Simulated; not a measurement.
# The substitutional impurity N_O in Al2O3 (R-3c) at charge +1, part 2 of 2

How does the lattice of Al2O3 (R-3c) respond to N_O at charge +1, and which states lie at the filling edge? The model is a cell of 80 host atoms with 1 O taken out and 1 N put in.

Plane-wave PAW DFT, PBEsol; relaxation and single points of a defect supercell at fixed charge in a uniform background.

So far: The structure; Geometry, PBEsol.

## 2. Geometry, PBEsol (continued)

Level of this step: plane-wave PAW DFT, PBEsol; relaxation of all atoms of a defect supercell at fixed charge in a uniform background; PAW set soft_1.

Relaxation path:

| step | energy less that of the first step (eV) | largest force component (eV/Å) |
| --- | --- | --- |
| 1 | 0.0000 | 1.5484 |
| 2 | -1.3391 | 1.2864 |
| 3 | -2.1280 | 0.5581 |
| 4 | -2.2013 | 0.3286 |
| 5 | -2.2302 | 0.3086 |
| 6 | -2.2410 | 0.0877 |
| 7 | -2.2446 | 0.0675 |
| 8 | -2.2456 | 0.0498 |
| 9 | -2.2468 | 0.0305 |
| 10 | -2.2513 | 0.1138 |
| 11 | -2.2612 | 0.1896 |
| 12 | -2.2984 | 0.3704 |
| 13 | -2.4396 | 0.6567 |
| 14 | -2.5809 | 0.5523 |
| 15 | -2.4402 | 2.3756 |
| 16 | -2.5655 | 0.6517 |
| 17 | -2.6492 | 0.3208 |
| 18 | -2.6542 | 0.2148 |
| 19 | -2.6671 | 0.0431 |
| 20 | -2.6679 | 0.0105 |

Relaxation steps 15, 16 were tried and not accepted.

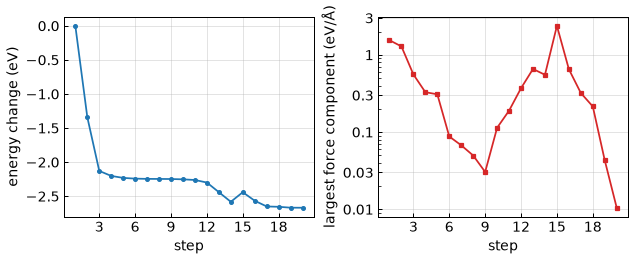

Energy and largest force along the relaxation.

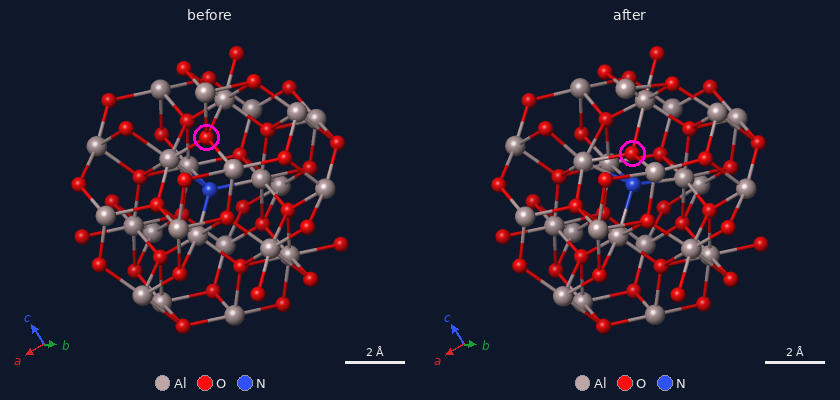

Before and after: the atoms that start within 5 Å of the centre. O57, which moves most, is ringed if it is among them.

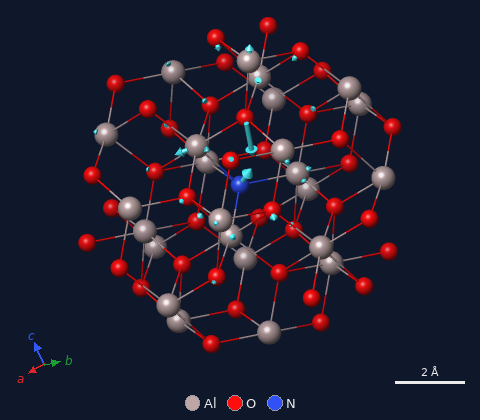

Displacements in the relaxation from the typed sites near the centre, exaggerated, the mean shift taken out; the longest in the cell stands for 0.76 Å.

The atoms that moved most (Å, from the sites as typed, ahead of the random displacement, the mean shift of all atoms taken out):

| atom | dx | dy | dz | length |
| --- | --- | --- | --- | --- |
| O57 | 0.122 | 0.477 | -0.582 | 0.762 |
| N49 | -0.225 | -0.090 | 0.294 | 0.381 |
| Al54 | 0.243 | 0.001 | -0.015 | 0.243 |
| Al12 | -0.060 | -0.112 | 0.098 | 0.161 |
| O65 | 0.010 | 0.112 | 0.077 | 0.136 |
| O8 | 0.015 | 0.113 | -0.003 | 0.114 |
| Al73 | -0.003 | 0.108 | -0.016 | 0.109 |
| Al53 | -0.032 | -0.100 | -0.001 | 0.105 |

The largest force component ends at 0.0105 eV/Å, within the tolerance of 0.02 eV/Å. The energy fell by 2.67 eV, counted from the randomly displaced start.

Neighbours of N49 at the end:

| atom | distance (Å) |
| --- | --- |
| O57 | 1.633 |
| Al2 | 1.911 |
| Al54 | 1.962 |
| Al41 | 1.971 |
| Al53 | 2.260 |
| O16 | 2.546 |
| O58 | 2.608 |
| O65 | 2.631 |

## 3. Single point on the relaxed structure

The relaxed structure is kept and the sampling changed to a 2×2×2 shifted mesh. This run also reports how far each state near the gap is spread.

The sampling is now a 2×2×2 shifted mesh.

qp1.point/input.yaml

```yaml
crystal:
  checkpoint: "../qp1.relax.run"
  host: checkpoint
total_charge: 1
basis:
  ecutwfc: 420
  xc_grid: 2
hamiltonian:
  xc: pbesol
  pseudopotentials: { kind: paw, paw: { folder: soft_1 }, xc_functional: pbe }
kpoints:
  mp_grid: { grid: [2, 2, 2], shift: [0.5, 0.5, 0.5] }
scf:
  occupations: { method: fermi_dirac, width: 0.01 }
  max_iter: 100
output:
  forces: true
  eigenvalues: true
  charged_corrections:
    epsilon: [3.29, 3.29, 3.26]
    static_epsilon: [9.66, 9.66, 11.75]
    defect_position: [0.625, 0.277916, 0.472084]
  eigenstates: { localisation: true }
  populations: true
  band_densities: [{ bands: [v1, v1] }, { bands: [c1, c1] }]
  write_density: true
  write_potential: true
  volumetric_format: npy
checkpoint:
  read: "../qp1.relax.run"
  write: "../qp1.point.run"
  compress: false
  write_wavefunctions: false
  write_every: 100000
```

Run with:

```
$ dft run input.yaml --threads 4 --pin off --max-ram 7536MiB --backend cpu --events-out ev --progress --plain --runs-dir out
```

Numbers of over 12 decimals in the logs are rounded to 6 here.

Output:

```text
[...]
crystal.checkpoint: the structure is that of <dir>, a `relax` run, at its step 20: its result, under pbesol at a charge of 1 e; 80 atoms read, 0 with a starting moment; crystal.structure_sha256 for this input is
[...]
Crystal: 80 atoms, lattice volume = 684.717 Å³
Basis set: ecut = 420 eV, 13355 PW (Γ), exchange–correlation on 144×144×144 points (8 copies of the dense FFT grid, shifted against one another)
Bands: 271, of which v1, the nominal top of the filled ones, is band 191 counted from 1 (190 counted from 0)
Symmetry: 1 space group operations
[...]
k-points: 4 of 8 (time reversal used)
[...]
Stability of the state it starts from, as read at its close in the unpolarized treatment: not read negative (Ritz values of 1 − χ₀K, real part plus size of imaginary part, from 1.1 to 1.4, by its mixing steps under no symmetry)
[...]
iter 1 solved again at ethr=1.80e-7 eV; its pass at ethr=3.10e-3 eV (dr2=6.87e-4 eV) is discarded
[...]
SCF iter   6: F=-43653.899738 eV  HF=-43653.899738 eV  |F-HF|=6.18e-10  |Δ(HF+E_count)|=   2.39e-9  Δρ=5.68e-7  dr2=2.08e-9  ethr=5.18e-12  ⟨swp⟩=10.0  Hψ=6952  notcnv=0
SCF 1 converged in 6 iterations: F = -43653.899738 eV  dr2 = 2.08e-9
[...]
SCF converged after 6 iterations
Free energy (F): -43653.899738 eV
[...]
Internal energy: -43653.899738 eV  (E = F + TS)
E sigma→0 (E₀):  -43653.899738 eV
Fermi energy:    9.658892 eV
[...]
--- Forces (eV/Å), atoms counted from 1 ---
  atom   1  Al     0.00075000    -0.00184459     0.00737596
  atom   2  Al     0.00217162    -0.00160019    -0.00225602
  [... 13 atoms left out ...]
  atom  16  O      0.00268586    -0.00168494    -0.00612177
  [... 1 atom left out ...]
  atom  18  O     -0.00307478     0.01104967     0.00286812
  [... 22 atoms left out ...]
  atom  41  Al     0.00633434     0.01009219     0.00289414
  [... 3 atoms left out ...]
  atom  45  O      0.00258453     0.00146914    -0.00035338
  [... 3 atoms left out ...]
  atom  49  N     -0.01224141     0.00291050    -0.03106762
  [... 3 atoms left out ...]
  atom  53  Al    -0.00325682    -0.00870272     0.00977402
  atom  54  Al     0.00061393    -0.01237078    -0.00421477
  [... 2 atoms left out ...]
  atom  57  O     -0.00208525     0.00593397     0.02101084
  [... 22 atoms left out ...]
  atom  80  O     -0.00764535    -0.00825065     0.00579956
  max |Σ_I F_I| component: 2.13e-6 eV/Å
[...]
F Makov-Payne    = n/a  (the rows are of the electrons' constant alone; dft place-levels tells what screens the charge)
[...]
--- Band table (eV) ---
[...]
[... further k-points left out ...]
--- Löwdin populations: 80 sites ---
  site symbol       q [e]
     0     Al      1.7351
     1     Al      1.7799
  [... 13 atoms left out ...]
    15      O      6.7746
  [... 1 atom left out ...]
    17      O      6.7686
  [... 22 atoms left out ...]
    40     Al      1.7741
  [... 3 atoms left out ...]
    44      O      6.7631
  [... 3 atoms left out ...]
    48      N      5.5522
  [... 3 atoms left out ...]
    52     Al      1.7411
    53     Al      1.7301
  [... 2 atoms left out ...]
    56      O      6.4636
  [... 22 atoms left out ...]
    79      O      6.7723
  spilling = 0.007817 (of n_electrons = 382.000000)
--- Band densities, each state counted as filled ---
  window                                       electrons  max residual (eV)  cut levels
  bands: [v1, v1]                               2.000000            8.8e-10           0
  bands: [c1, c1]                               2.000000             1.1e-5           0
```

Elapsed: 41 s, on 4 threads of Intel Xeon Platinum 8223CL at 3.00GHz (Skylake/Cascade Lake), shared host; peak memory 3.6 GiB; 2.5 min of CPU time.

Under PBEsol at a 2×2×2 shifted mesh the largest force component on this structure is 0.03 eV/Å.

From eigenstates.tsv, first k-point; energies on the run's zero. The participation number counts the atoms that a state is spread over, of 80; bands count from 0.

| spin | band | energy (eV) | occupation | participation | largest share on | share |
| --- | --- | --- | --- | --- | --- | --- |
| both | 185 | 7.291 | 2.00 | 33.1 | O46 | 0.07 |
| both | 186 | 7.304 | 2.00 | 39.8 | O46 | 0.06 |
| both | 187 | 7.388 | 2.00 | 42.5 | O27 | 0.04 |
| both | 188 | 7.471 | 2.00 | 47.1 | O29 | 0.04 |
| both | 189 | 7.595 | 2.00 | 10.6 | N49 | 0.26 |
| both | 190 | 8.003 | 2.00 | 4.7 | N49 | 0.44 |
| both | 191 | 11.323 | 0.00 | 3.6 | N49 | 0.43 |
| both | 192 | 13.784 | 0.00 | 68.0 | O57 | 0.04 |
| both | 193 | 15.158 | 0.00 | 31.1 | Al12 | 0.10 |
| both | 194 | 15.592 | 0.00 | 33.4 | Al12 | 0.12 |
| both | 195 | 16.340 | 0.00 | 54.0 | O36 | 0.05 |

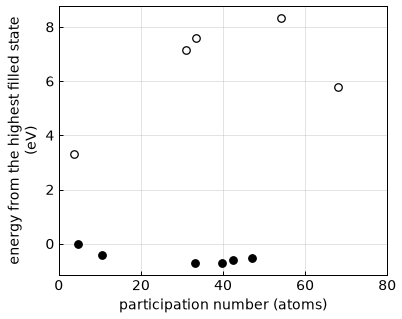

States next to the filling edge at the first k-point: energy against spread. Filled marks are occupied, open marks empty.

Under PBEsol at the first k-point of a 2×2×2 shifted mesh, the highest filled state is spread over 5 of 80 atoms, and the lowest empty one, 3.32 eV above it, is spread over 4 of 80 atoms.

Löwdin populations of the atoms near the centre, and their excess over far atoms of the same element, which can also hold differences between inequivalent host sites (the log counts sites from 0):

| atom | distance from the centre (Å) | electrons | excess |
| --- | --- | --- | --- |
| N49 | 0.38 | 5.552 | - |
| Al41 | 1.92 | 1.774 | 0.039 |
| Al2 | 1.95 | 1.780 | 0.045 |
| O57 | 2.00 | 6.464 | -0.304 |
| Al53 | 2.03 | 1.741 | 0.006 |
| Al54 | 2.07 | 1.730 | -0.005 |
| O80 | 2.58 | 6.772 | 0.004 |
| O16 | 2.60 | 6.775 | 0.007 |

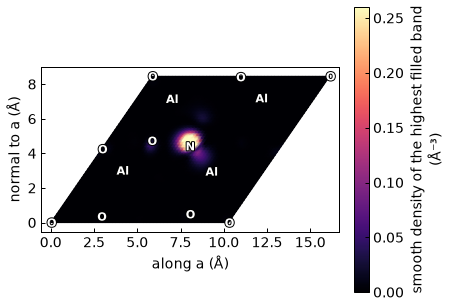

Smooth density of the highest filled band in the ac plane at fractional y = 0.278, through the centre, with atoms of Al and O and N within 0.45 Å of it.

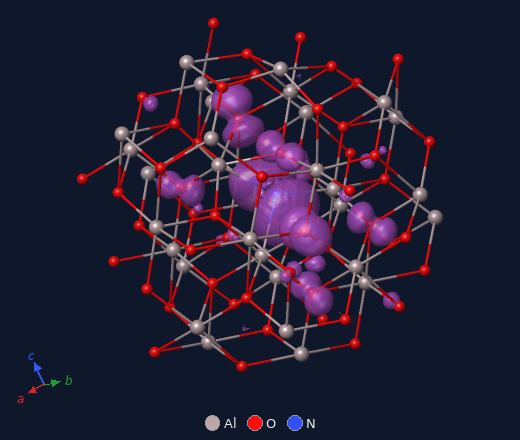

Surface of smooth density of the highest filled band = 0.025 Å⁻³, which holds about 70 % of the integral of its size. Atoms within 5.5 Å of the centre are drawn.

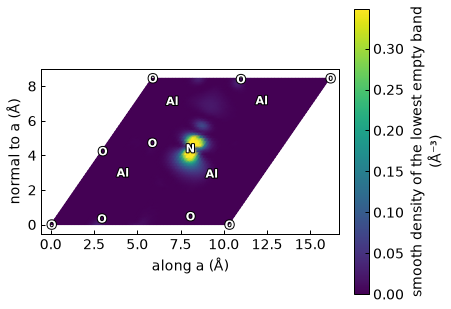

Smooth density of the lowest empty band in the ac plane at fractional y = 0.278, through the centre, with atoms of Al and O and N within 0.45 Å of it.

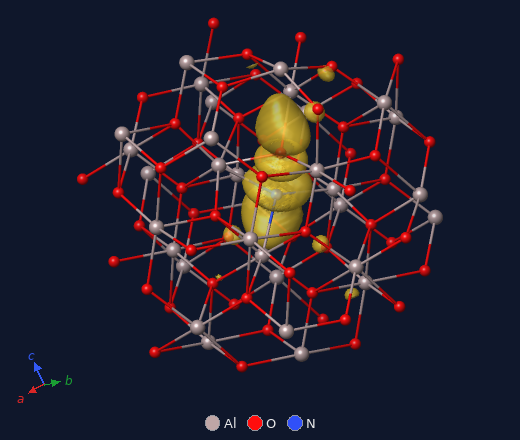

Surface of smooth density of the lowest empty band = 0.042 Å⁻³, which holds about 70 % of the integral of its size. Atoms within 5.5 Å of the centre are drawn.

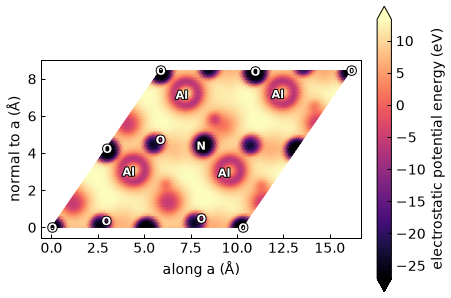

Electrostatic potential energy in the ac plane at fractional y = 0.278, through the centre, with atoms of Al and O and N within 0.45 Å of it. With pseudopotentials it is smooth inside the atoms' cores, unlike the true potential.

From the caveats of place-levels on the PBEsol run of this state at a 2×2×2 shifted mesh, each cut to its opening words:

- charge +1: its alignment with the host at atomic sites is doubtful: the mean over the far sites moves by +0.0535 eV from their farther parts to their nearer, more than [...]
- charge +1: its displacements don't fall off away from the defect: farther atoms stand 0.035 Å off the host's places

## 4. Results

| Quantity | Value |
| --- | --- |
| charge | +1 |
| total moment | none, the run has no spin polarisation |
| energy gained in the first finished relaxation of this state as set up | 2.67 eV, from the randomly displaced start |
| largest displacement from the ideal sites | 0.76 Å |
| neighbours of N49 | O 1.63, Al 1.91, Al 1.96, Al 1.97, Al 2.26, O 2.55 Å |
| correction by place-levels, image charge and alignment (PBEsol) | 0.17 eV |
| move of N49 off its site | 0.38 Å |
| highest filled state at the first k-point | spread over 5 of 80 atoms |
| lowest empty state at the first k-point | 3.32 eV above it, spread over 4 of 80 atoms |

At charge +1 the cell relaxes by 2.67 eV from its start (a figure that depends in part on that start) in its first finished relaxation; after the last one (PBEsol) atoms stand up to 0.76 Å from the ideal sites; at the first k-point the highest filled state is spread over 5 of 80 atoms and the lowest empty one lies 3.32 eV above it. place-levels (PBEsol) holds charge +1 at 0 μB (lowest) and 2 μB (0.11 eV over the lowest), and puts (+1/0) at 0.47 eV above the valence top, with a gap of 6.04 eV. The energy fell by 2.668 eV from the randomly displaced start; against the sites as typed, O57 ends farthest off, by 0.76 Å, once the mean shift is taken out. Against a neutral run at the same places, place-levels reads the difference in charge as narrow (1.34 Å where it is widest against the cell, wide from 1.36 Å); the carrier so read can be that of either run. Keep in mind: PBEsol makes the gap too small and tends to spread out bound carriers.

[Logs are printed without paths, hosts, clocks, repeated set-up lines and the standing remarks that a program may print on its own settings, such as how far it seeks lower states.]

[Hosts, paths, dates, database ids (printed as entryN), source tags and the programs' standing remarks are cut or masked in the printed files.]

[A defect's name tells the site on which it was built; relaxed atoms can leave that site.]

[For some hosts the program warned that the k-mesh of the response run may be too coarse for force constants and the static dielectric constant; such warnings are not shown here.]
